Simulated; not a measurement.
# Optical absorption of PbSe by PBE, LDA and r²SCAN

Clausthalite (PbSe), cubic, space group Fm3̄m (No. 225), a = 6.121 Å. The same cell was run with PBE, LDA and r²SCAN on 8 × 8 × 8 k-points, from independent transitions between the bands. The plot shows ε₂.

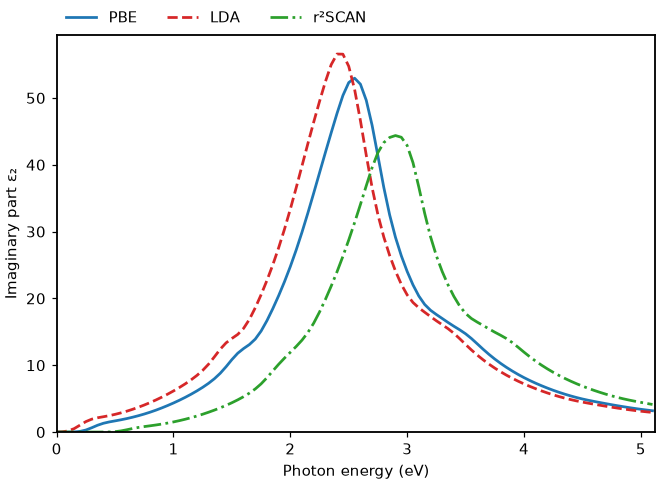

| functional | smallest vertical gap (eV) | ε∞ | one peak of ε₂ (eV) |
| --- | --- | --- | --- |
| PBE | 0.29 | 22.89 | 2.5 |
| LDA | 0.18 | 26.31 | 2.4 |
| r²SCAN | 0.57 | 17.63 | 2.9 |

r²SCAN opens the widest vertical gap, 0.57 eV, 0.39 eV more than LDA, and has the lowest ε∞. Small bumps can be left over from the k-mesh. Local fields are left out. These functionals as a rule give too small a gap, while the missing spin–orbit coupling, sizeable for Pb, as a rule widens it.

Values given without a source come from calculations.

What the underlying runs cost (SCF and optical response, PbSe, 2 atoms, k-mesh 6×6×6, dense mesh 8×8×8), all on 4 threads of Intel Xeon Platinum 8259CL at 2.50GHz (Skylake/Cascade Lake), shared host:

| level | cutoff | wall time |
| --- | --- | --- |
| PBE | 420 eV | 13 s |
| LDA | 420 eV | 25 s |
| r2SCAN | 500 eV | 30 s |
